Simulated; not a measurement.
# Phonon dispersion of BeAu

BeAu, cubic, space group P2₁3 (No. 198); a = 4.660 Å. The phonons were computed with PBEsol by density-functional perturbation theory on 3 × 3 × 3 wavevectors (a plane-wave cutoff of 420 eV and 9 × 9 × 9 k-points), at the computed lattice constants. The density of states is smoothed a little. Dots mark the points of the path between which the lines are smooth curves.

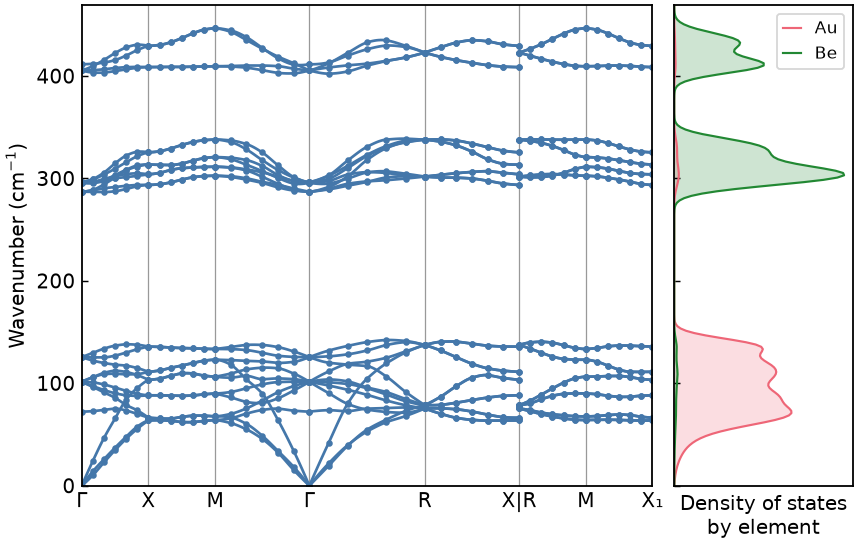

**What is the widest gap in the spectrum on these lines?** It runs from 142 to 287 cm⁻¹, with 12 branches below it.

**How many atoms does the primitive cell hold, judging by the number of branches?** Eight: there are 24 branches, three for each atom.

**What is the highest frequency on the path, in cm⁻¹ and in meV?** 447 cm⁻¹, which is 55.4 meV.

Under the gap Au carries nearly 100 % of the kinetic energy, over it Be carries nearly 100 %.

Run time: 1.9 min on 1 × NVIDIA GB200 with 16 threads of Arm Neoverse V2, shared host (DFPT phonons and electron-phonon coupling, PBEsol, BeAu, 8 atoms, k-mesh 9×9×9, cutoff 420 eV, q-mesh 3×3×3, dense mesh 12×12×12).
